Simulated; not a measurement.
## The substitutional impurity Na_Zn in ZnS (F-43m) at charge −1

How does the lattice of ZnS (F-43m) respond to Na_Zn at charge −1, and which states lie at the filling edge? The model is a cell of 54 host atoms with 1 Zn taken out and 1 Na put in.

Method: plane-wave PAW DFT, r2SCAN; relaxation and single points of a defect supercell at fixed charge in a uniform background.

## (1) The starting structure

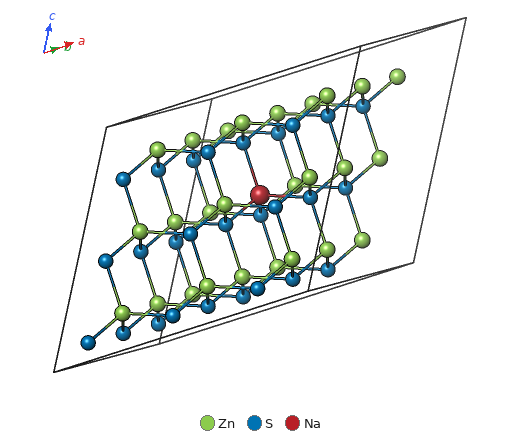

The starting structure, seen slightly off an axis (zinc green, sulfur blue, sodium red).

The cell holds 54 atoms: 26 Zn, 27 S and 1 Na. Cell: a = 11.435 Å, b = 11.435 Å, c = 11.435 Å, α = 60.0°, β = 60.0°, γ = 60.0°. It derives from ZnS (space group F-43m). Nearest the centre at fractional (0.667, 0.333, 0.667): Na47 at 0.00 Å, S22 at 2.33 Å, S40 at 2.33 Å, S24 at 2.33 Å, S28 at 2.33 Å, Zn43 at 3.81 Å, Zn35 at 3.81 Å, Zn11 at 3.81 Å. The cell carries charge −1.

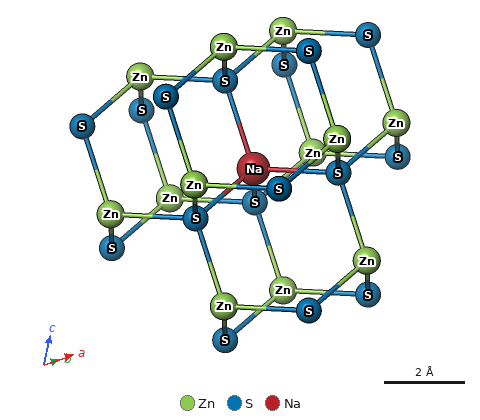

The atoms within 5 Å of the centre.

Structure file:

```xyz
54
Lattice="0.0000 8.0855 8.0855 8.0855 0.0000 8.0855 8.0855 8.0855 0.0000" Properties=species:S:1:pos:R:3 pbc="T T T"
Zn    0.0000    0.0000    0.0000
S     4.0427    4.0427    4.0427
Zn    2.6952    2.6952    0.0000
S     6.7379    6.7379    4.0427
Zn    5.3903    5.3903    0.0000
S     9.4331    9.4331    4.0427
Zn    2.6952    0.0000    2.6952
S     6.7379    4.0427    6.7379
Zn    5.3903    2.6952    2.6952
S     9.4331    6.7379    6.7379
Zn    8.0855    5.3903    2.6952
S    12.1282    9.4331    6.7379
Zn    5.3903    0.0000    5.3903
S     9.4331    4.0427    9.4331
Zn    8.0855    2.6952    5.3903
S    12.1282    6.7379    9.4331
Zn   10.7806    5.3903    5.3903
S    14.8234    9.4331    9.4331
Zn    0.0000    2.6952    2.6952
S     4.0427    6.7379    6.7379
Zn    2.6952    5.3903    2.6952
S     6.7379    9.4331    6.7379
Zn    5.3903    8.0855    2.6952
S     9.4331   12.1282    6.7379
Zn    2.6952    2.6952    5.3903
S     6.7379    6.7379    9.4331
Zn    5.3903    5.3903    5.3903
S     9.4331    9.4331    9.4331
Zn    8.0855    8.0855    5.3903
S    12.1282   12.1282    9.4331
Zn    5.3903    2.6952    8.0855
S     9.4331    6.7379   12.1282
Zn    8.0855    5.3903    8.0855
S    12.1282    9.4331   12.1282
Zn   10.7806    8.0855    8.0855
S    14.8234   12.1282   12.1282
Zn    0.0000    5.3903    5.3903
S     4.0427    9.4331    9.4331
Zn    2.6952    8.0855    5.3903
S     6.7379   12.1282    9.4331
Zn    5.3903   10.7806    5.3903
S     9.4331   14.8234    9.4331
Zn    2.6952    5.3903    8.0855
S     6.7379    9.4331   12.1282
Zn    5.3903    8.0855    8.0855
S     9.4331   12.1282   12.1282
Na    8.0855   10.7806    8.0855
S    12.1282   14.8234   12.1282
Zn    5.3903    5.3903   10.7806
S     9.4331    9.4331   14.8234
Zn    8.0855    8.0855   10.7806
S    12.1282   12.1282   14.8234
Zn   10.7806   10.7806   10.7806
S    14.8234   14.8234   14.8234
```

The host's dielectric constants go in as inputs: 6.09 for the electrons alone, 9.21 with the ions, computed on the host (DFPT, PBEsol, on the r2SCAN cell), and a cell off the functional's own equilibrium shifts the ionic part.

The cell's shortest repeat is 11.4 Å.

## (2) Geometry, r2SCAN

Random displacements of about 0.05 Å break the site symmetry at the start, so that the relaxation can reach a distorted minimum if there is one. Forces are taken at one point at (¼, ¼, ¼). The cell holds 1 electron more than the neutral one, with a uniform background that keeps it neutral on the whole.

Contents of qm1.relax/input.yaml:

```yaml
crystal:
  lattice:
    - [0.0, 2.69516123, 2.69516123]
    - [2.69516123, 0.0, 2.69516123]
    - [2.69516123, 2.69516123, 0.0]
  atoms:
    - { symbol: Zn, position: [0.0, 0.0, 0.0] }
    - { symbol: S, position: [0.75, 0.75, 0.75] }
  supercell: [3, 3, 3]
  defects: [{ substitution: { at: 46, symbol: Na } }]
total_charge: -1
basis:
  ecutwfc: 500
  xc_grid: 2
hamiltonian:
  xc: r2scan
  pseudopotentials: { kind: paw, paw: { folder: soft_1 } }
kpoints:
  mp_grid: { grid: [1, 1, 1], shift: [0.25, 0.25, 0.25] }
scf:
  occupations: { method: fixed }
  max_iter: 60
output:
  forces: true
  charged_corrections: { epsilon: 6.09, static_epsilon: 9.21 }
relax:
  f_tol: 0.02
  max_steps: 80
  random_displacement: { amplitude: 0.05, seed: 6579 }
checkpoint:
  write: "../qm1.relax.run"
  compress: false
  write_wavefunctions: true
  write_every: 100000
```

On the command line:

```bash
dft run input.yaml --threads 4 --pin off --max-ram 15073MiB --backend cpu --events-out ev --progress --plain --runs-dir out
```

Numbers of over 12 decimals in the logs are rounded to 6 here.

Log:

```text
[... repeated set-up lines and file paths are left out, and long positions are rounded to six places ...]
Engine: dft, aarch64-unknown-linux-gnu
Pseudopotentials: kind: paw
Pseudopotential: Zn, paw, valence charge 12, recommended cutoff 500 eV (meta_gga), soft_1/Zn.paw
Pseudopotential: S, paw, valence charge 6, recommended cutoff 500 eV (meta_gga), soft_1/S.paw
Pseudopotential: Na, paw, valence charge 9, recommended cutoff 500 eV (meta_gga), soft_1/Na.paw
Functional definition: r2SCAN
  parameter k0 = 0.174
  parameter k1 = 0.065
  parameter a1 = 4.9479
  exchange = r2scan_x(k0 = k0, k1 = k1, a1 = a1)
  correlation = r2scan_c
Crystal: 54 atoms, lattice volume = 1057.178 Å³
Basis set: ecut = 500 eV, 26813 PW (Γ), exchange–correlation on 180×180×180 points (8 copies of the dense FFT grid, shifted against one another)
Bands: 296, of which v1, the nominal top of the filled ones, is band 242 counted from 1 (241 counted from 0)
Symmetry: 1 space group operations
k-points: 1
Non-local potential: Zn, projectors of the file, l = 0: 2, l = 1: 2, l = 2: 3, l = 3: 1
Non-local potential: S, projectors of the file, l = 0: 2, l = 1: 2, l = 2: 1
Non-local potential: Na, projectors of the file, l = 0: 3, l = 1: 2, l = 2: 1
PAW form: soft (Blöchl's): semilocal exchange-correlation on the pseudo side does not see the compensation charge
PAW frozen core: Zn, regenerated for the run's functional (the file was generated under x = pbe(κ = 0.804, μ = 0.219515), c = pbe(β = 0.066725))
PAW frozen core: S, regenerated for the run's functional (the file was generated under x = pbe(κ = 0.804, μ = 0.219515), c = pbe(β = 0.066725))
PAW frozen core: Na, regenerated for the run's functional (the file was generated under x = pbe(κ = 0.804, μ = 0.219515), c = pbe(β = 0.066725))
PAW one-centre angular grid: Zn, 590 points (default); XC on 160 Gauss nodes
PAW one-centre angular grid: S, 302 points (default); XC on 160 Gauss nodes
PAW one-centre angular grid: Na, 302 points (default); XC on 317 of its mesh's 2451 points in the sphere
Initial density: superposition of atomic densities (chi_scale 0.1, normalization cell, long waves kept (reshape's long-wave potential 0.05 eV rms))
Initial wavefunctions: pseudopotential atomic-orbital guess
Functional: x = r2scan, c = r2scan; τ floored in thin density (d = 2e-4 eV/Å³)
SCF iter   1: F=—  HF=-112457.204122 eV  |F-HF|=—  |Δ(HF+E_count)|=         —  Δρ=4.72e-2  dr2=1.79e1  dr2_τ=4.98e-1  ethr=3.10e-3  ⟨swp⟩=5.0  Hψ=1081  notcnv=0  defer=48
preconditioner: auto → Resta (q_TF=auto, 2.395 Å⁻¹)  ε∞=5.5  [insulator: Δε(μ)=3.261 eV  Ē_g=11.786 eV  n_scr=258 (ndim 8)  ℏωp=24.9 eV  f_vac=0.000  ε∞_Penn≈5.5]
SCF iter   2: F=—  HF=-112455.525763 eV  |F-HF|=—  |Δ(HF+E_count)|=    1.68e0  Δρ=1.95e-2  dr2=4.59e0  dr2_τ=4.66e-2  ethr=3.10e-3  ⟨swp⟩=2.0  Hψ=571  notcnv=0  defer=51
SCF iter   3: F=—  HF=-112455.563664 eV  |F-HF|=—  |Δ(HF+E_count)|=   3.79e-2  Δρ=1.35e-2  dr2=1.27e0  dr2_τ=1.53e-2  ethr=9.48e-4  ⟨swp⟩=3.0  Hψ=496  notcnv=0  defer=52
SCF iter   4: F=—  HF=-112455.240482 eV  |F-HF|=—  |Δ(HF+E_count)|=   3.23e-1  Δρ=3.46e-3  dr2=1.18e-1  dr2_τ=1.90e-3  ethr=2.62e-4  ⟨swp⟩=3.0  Hψ=551  notcnv=0  defer=51
SCF iter   5: F=—  HF=-112455.246497 eV  |F-HF|=—  |Δ(HF+E_count)|=   6.01e-3  Δρ=6.51e-4  dr2=6.87e-3  dr2_τ=2.66e-4  ethr=2.44e-5  ⟨swp⟩=3.0  Hψ=496  notcnv=0  defer=52
SCF iter   6: F=—  HF=-112455.248089 eV  |F-HF|=—  |Δ(HF+E_count)|=   1.59e-3  Δρ=3.17e-4  dr2=8.86e-4  dr2_τ=1.65e-5  ethr=1.42e-6  ⟨swp⟩=2.0  Hψ=540  notcnv=0  defer=52
SCF iter   7: F=—  HF=-112455.248424 eV  |F-HF|=—  |Δ(HF+E_count)|=   3.36e-4  Δρ=3.35e-4  dr2=6.59e-4  dr2_τ=6.07e-6  ethr=1.83e-7  ⟨swp⟩=2.0  Hψ=492  notcnv=0  defer=52
SCF iter   8: F=—  HF=-112455.248105 eV  |F-HF|=—  |Δ(HF+E_count)|=   3.20e-4  Δρ=3.84e-5  dr2=2.48e-5  dr2_τ=8.46e-7  ethr=1.36e-7  ⟨swp⟩=2.0  Hψ=462  notcnv=0  defer=52
SCF iter   9: F=-112455.248112 eV  HF=-112455.248111 eV  |F-HF|=1.11e-6  |Δ(HF+E_count)|=   6.69e-6  Δρ=2.01e-5  dr2=3.76e-6  dr2_τ=5.78e-8  ethr=2.07e-9  ⟨swp⟩=4.0  Hψ=1022  notcnv=0
SCF 1 converged in 9 iterations: F = -112455.248112 eV  dr2 = 3.76e-6
  greatest PAW one-centre occupation: 1.002 electrons in one spin orbital (limit 2), on the Na atom at site 46 (counted from 0), in its partial waves of l = 0
relax step   1: F+E_penalty+E_count = -112455.24811233 eV  Δ(F+E_penalty+E_count) = +0.000e0 eV  max|allowed force component| = 1.946e0 eV/Å  Δτ_max = 0.0000 Å  (9 SCF iters, dr2 threshold 1.00e-5 eV, accepted)
[... the SCF cycles and remarks between the steps are left out from here to the last step ...]
relax step   2: F+E_penalty+E_count = -112456.24872814 eV  Δ(F+E_penalty+E_count) = -1.001e0 eV  max|allowed force component| = 7.403e-1 eV/Å  Δτ_max = 0.1479 Å  (6 SCF iters, dr2 threshold 1.00e-4 eV, accepted)
relax step   3: F+E_penalty+E_count = -112456.53751741 eV  Δ(F+E_penalty+E_count) = -2.888e-1 eV  max|allowed force component| = 5.225e-2 eV/Å  Δτ_max = 0.0936 Å  (6 SCF iters, dr2 threshold 3.43e-5 eV, accepted)
relax step   4: F+E_penalty+E_count = -112456.53967381 eV  Δ(F+E_penalty+E_count) = -2.156e-3 eV  max|allowed force component| = 2.978e-2 eV/Å  Δτ_max = 0.0260 Å  (7 SCF iters, accepted)
relax step   5: F+E_penalty+E_count = -112456.53338821 eV  Δ(F+E_penalty+E_count) = +6.286e-3 eV  max|allowed force component| = 1.061e-1 eV/Å  Δτ_max = 0.0280 Å  (7 SCF iters, rejected (line search))
SCF iter   1: F=—  HF=-112456.516164 eV  |F-HF|=—  |Δ(HF+E_count)|=         —  Δρ=9.25e-4  dr2=4.60e-3  dr2_τ=2.64e-2  ethr=1.05e-5  ⟨swp⟩=6.0  Hψ=771  notcnv=0  defer=52
SCF iter   2: F=—  HF=-112456.539377 eV  |F-HF|=—  |Δ(HF+E_count)|=   2.32e-2  Δρ=5.14e-4  dr2=1.22e-3  dr2_τ=5.57e-5  ethr=9.51e-7  ⟨swp⟩=3.0  Hψ=649  notcnv=0  defer=52
SCF iter   3: F=—  HF=-112456.539669 eV  |F-HF|=—  |Δ(HF+E_count)|=   2.93e-4  Δρ=1.43e-4  dr2=1.25e-4  dr2_τ=6.09e-6  ethr=2.52e-7  ⟨swp⟩=2.0  Hψ=493  notcnv=0  defer=52
SCF iter   4: F=—  HF=-112456.539739 eV  |F-HF|=—  |Δ(HF+E_count)|=   6.98e-5  Δρ=6.43e-5  dr2=2.50e-5  dr2_τ=3.82e-7  ethr=2.58e-8  ⟨swp⟩=2.0  Hψ=493  notcnv=0  defer=46
SCF iter   5: F=—  HF=-112456.540374 eV  |F-HF|=—  |Δ(HF+E_count)|=   6.35e-4  Δρ=1.96e-5  dr2=3.44e-6  dr2_τ=1.24e-7  ethr=5.18e-9  ⟨swp⟩=2.0  Hψ=462  notcnv=0  defer=45
SCF iter   6: F=—  HF=-112456.540377 eV  |F-HF|=—  |Δ(HF+E_count)|=   2.30e-6  Δρ=3.75e-6  dr2=1.43e-7  dr2_τ=3.93e-9  ethr=7.12e-10  ⟨swp⟩=2.0  Hψ=493  notcnv=0  defer=45
SCF iter   7: F=-112456.540377 eV  HF=-112456.540377 eV  |F-HF|=1.01e-8  |Δ(HF+E_count)|=   9.80e-8  Δρ=1.42e-6  dr2=1.53e-8  dr2_τ=4.42e-10  ethr=2.07e-11  ⟨swp⟩=5.0  Hψ=1023  notcnv=0
SCF 6 converged in 7 iterations: F = -112456.540377 eV  dr2 = 1.53e-8
relax step   6: F+E_penalty+E_count = -112456.54037686 eV  Δ(F+E_penalty+E_count) = -7.030e-4 eV  max|allowed force component| = 6.448e-3 eV/Å  Δτ_max = 0.0092 Å  (7 SCF iters, accepted)
NSCF: frozen V_eff on 1 k-points
the band table was solved once a step of the walk had ended and its energy, with any forces and stress, was formed, with the checks that follow a solve (1295 applications of the Hamiltonian). They found nothing against the state; [...]
iter 1 solved again at ethr=3.14e-12 eV; its pass at ethr=3.10e-3 eV (dr2=1.52e-8 eV) is discarded
SCF iter   1: F=—  HF=-112456.540377 eV  |F-HF|=—  |Δ(HF+E_count)|=         —  Δρ=1.42e-6  dr2=1.54e-8  dr2_τ=4.43e-10  ethr=3.14e-12  ⟨swp⟩=2.0  Hψ=1066  notcnv=0
SCF iter   2: F=-112456.540377 eV  HF=-112456.540377 eV  |F-HF|=4.95e-10  |Δ(HF+E_count)|=  6.11e-10  Δρ=7.06e-7  dr2=4.73e-9  dr2_τ=8.92e-11  ethr=3.14e-12  ⟨swp⟩=3.0  Hψ=753  notcnv=0
SCF 7 converged in 2 iterations: F = -112456.540377 eV  dr2 = 4.73e-9
NSCF: frozen V_eff on 1 k-points
the band table was solved once a step of the walk had ended and its energy, with any forces and stress, was formed, with the checks that follow a solve (899 applications of the Hamiltonian). They found nothing against the state; [...]
SCF converged after 2 iterations
Free energy (F): -112456.540377 eV
Harris-Foulkes:  -112456.540377 eV  (|F-HF|=4.95e-10)
Internal energy: -112456.540377 eV  (E = F + TS)
E sigma→0 (E₀):  -112456.540377 eV
Fermi energy:    5.593779 eV
--- Per-component energies (eV) ---
  E_band       = -258.648661
  E_kinetic    = 6799.614568
  E_local      = -60835.867534  (includes V_loc(G=0)·N_el)
  E_nonlocal   = 22701.077091
  E_hartree    = 23220.429524
  E_xc         = -4137.098943
  E_vxc        = -3815.298662  (∫ρ·V_xc dr)
  E_paw        = -66786.778167  (= ΣΔE_a)
  E_vpaw       = -11735.949166  (= ΣTr[D̂ρ^β])
  E_aug_tail   = 0.001752  (compensation charges beyond the density's cutoff)
  E_vtau       = 186.918394  (kinetic-family band-sum trace: ∫τ·v_τ [+ j·A + Jᵃ·Aᵃ] dr)
  E_ewald      = -33410.180661
  E_core_change = -7.738007  (= ΣΔE_core)
  E_smearing   = -0.000000  (= −TS)
  E_closure    = -0.000000  (closes the sum)
  E_deformation_potential = -11.909947  (in the stress; not in F)
  Σ components = -112456.540377   (vs F -112456.540377, Δ=0.00e0)
--- Forces (eV/Å), atoms counted from 1 ---
  atom   1  Zn     0.00099675     0.00119993     0.00030808
  atom   2  S     -0.00245787     0.00003966     0.00253770
  [... 8 atoms left out ...]
  atom  11  Zn     0.00075234    -0.00184928     0.00060292
  [... 10 atoms left out ...]
  atom  22  S      0.00323238    -0.00192928     0.00302490
  [... 1 atom left out ...]
  atom  24  S      0.00182909    -0.00444425    -0.00093736
  atom  25  Zn    -0.00154159     0.00198128     0.00120263
  [... 2 atoms left out ...]
  atom  28  S     -0.00103184     0.00097341     0.00547489
  [... 6 atoms left out ...]
  atom  35  Zn    -0.00079969    -0.00034724    -0.00205894
  [... 4 atoms left out ...]
  atom  40  S     -0.00088287     0.00419590    -0.00366013
  [... 2 atoms left out ...]
  atom  43  Zn     0.00017371     0.00187647     0.00108620
  [... 3 atoms left out ...]
  atom  47  Na     0.00198875     0.00060045     0.00073541
  [... 5 atoms left out ...]
  atom  53  Zn     0.00056740    -0.00292965    -0.00029137
  [... 1 atom left out ...]
  max |Σ_I F_I| component: 3.10e-3 eV/Å
--- Charged-cell corrections in eV (Makov–Payne, q = -1.000 e, ε = 9.210) ---
  F (periodic)     = -112456.540377  (uncorrected; the corrections below are reported, never added to it)
  E_corr1          = +0.221642  (monopole, q²α_M/2εL)
  F Makov-Payne    = -112456.318735  (F + E_corr1; no measured alignment; for a localised charge, not one spread in a band: unchecked)
  no potential alignment in this run, which stands beside a crystal: run the host's input off dft write-host-input, and read the two finished runs by dft place-levels (neither reads a slab, a wire or a sheet, whose cell leaves a vacuum)
--- Band table (eV) ---
  k-point 0: bands = ["-46.3550", "-16.8122", "-16.8105", "-16.8105", [... 288 left out ...] "12.8207", "12.8210", "12.9210", "12.9212"]
--- Relaxed structure (6 steps of the walk, 5 accepted, 0 SCFs on fresh bases) ---
  F+E_penalty+E_count = -112456.54037686 eV   max|allowed force component| = 6.448e-3 eV/Å
  atoms:
    - { symbol: Zn, position: [-0.000991, -9.381497567808748e-5, -0.000629] }
    - { symbol: S, position: [0.250052, 0.249835, 0.250485] }
    [... 8 atoms left out ...]
    - { symbol: Zn, position: [0.002184, 0.331306, 0.665357] }
    [... 10 atoms left out ...]
    - { symbol: S, position: [0.576880, 0.243173, 0.577172] }
    [... 1 atom left out ...]
    - { symbol: S, position: [0.576053, 0.242418, 0.938202] }
    - { symbol: Zn, position: [0.333460, 0.331290, 0.002323] }
    [... 2 atoms left out ...]
    - { symbol: S, position: [0.576038, 0.604252, 0.576391] }
    [... 6 atoms left out ...]
    - { symbol: Zn, position: [0.333530, 0.668250, 0.665320] }
    [... 4 atoms left out ...]
    - { symbol: S, position: [0.937965, 0.242361, 0.576419] }
    [... 2 atoms left out ...]
    - { symbol: Zn, position: [0.664932, 0.331359, 0.002459] }
    [... 3 atoms left out ...]
    - { symbol: Na, position: [0.667374, 0.333644, 0.667561] }
    [... 5 atoms left out ...]
    - { symbol: Zn, position: [0.665006, 0.668489, 0.665314] }
    [... 1 atom left out ...]
```

Run time: 3.1 min. Hardware: 4 threads of Arm Neoverse V1, shared host; peak memory 2.9 GiB.

The steps of the relaxation:

| step | energy less that of the first step (eV) | largest force component (eV/Å) |
| --- | --- | --- |
| 1 | 0.0000 | 1.9465 |
| 2 | -1.0006 | 0.7403 |
| 3 | -1.2894 | 0.0523 |
| 4 | -1.2916 | 0.0298 |
| 5 | -1.2853 | 0.1061 |
| 6 | -1.2923 | 0.0064 |

Relaxation step 5 was tried and not accepted.

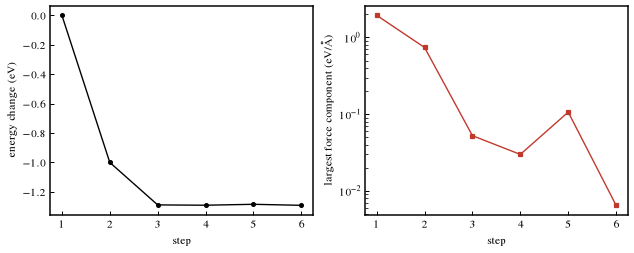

Energy and largest force along the relaxation.

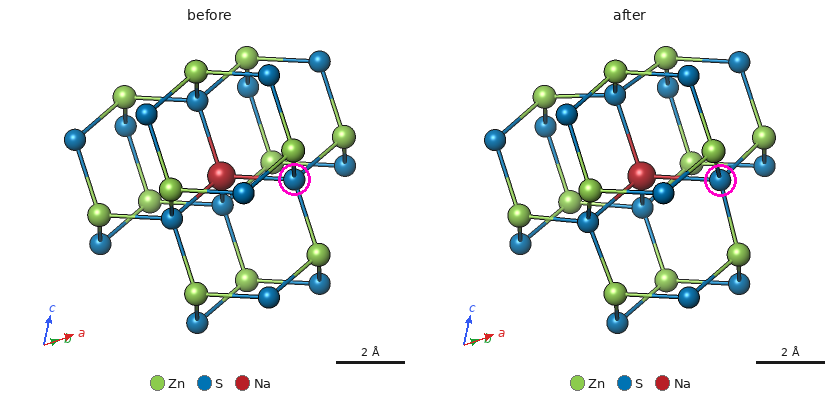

Before and after: the atoms that start within 5 Å of the centre. S40, which moves most, is ringed if it is among them.

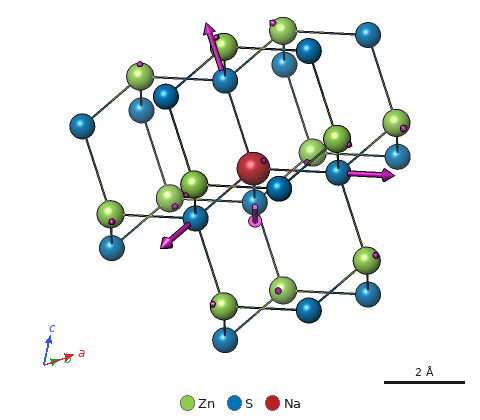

Displacements in the relaxation from the typed sites near the centre, exaggerated, the mean shift taken out; the longest in the cell stands for 0.20 Å.

The atoms that moved most (Å, from the sites as typed, ahead of the random displacement, the mean shift of all atoms taken out):

```csv
atom,dx,dy,dz,length
S40,-0.116,0.115,0.114,0.200
S28,0.114,-0.117,0.114,0.199
S24,0.114,0.114,-0.116,0.199
S22,-0.104,-0.103,-0.103,0.179
Zn11,-0.026,0.006,0.005,0.027
Zn43,0.005,0.004,-0.026,0.027
Zn53,0.005,-0.026,0.005,0.027
Zn41,-0.003,-0.022,-0.003,0.022
```

The largest force component ends at 0.0064 eV/Å, within the tolerance of 0.02 eV/Å. The energy fell by 1.29 eV, counted from the randomly displaced start.

Neighbours of Na47 at the end:

| atom | distance (Å) |
| --- | --- |
| S40 | 2.526 |
| S28 | 2.527 |
| S24 | 2.527 |
| S22 | 2.533 |
| Zn43 | 3.803 |
| Zn53 | 3.803 |
| Zn11 | 3.803 |
| Zn9 | 3.820 |
| Zn37 | 3.821 |
| Zn51 | 3.822 |
| Zn35 | 3.822 |
| Zn5 | 3.822 |
| Zn25 | 3.823 |
| Zn29 | 3.832 |
| Zn45 | 3.832 |
| Zn41 | 3.832 |

(Continued in part 2 of 2.)

[Logs are printed without paths, hosts, clocks, repeated set-up lines and the standing remarks that a program may print on its own settings, such as how far it seeks lower states.]

[Hosts, paths, dates, database ids (printed as entryN), source tags and the programs' standing remarks are cut or masked in the printed files.]

[A defect's name tells the site on which it was built; relaxed atoms can leave that site.]

[For some hosts the program warned that the k-mesh of the response run may be too coarse for force constants and the static dielectric constant; such warnings are not shown here.]
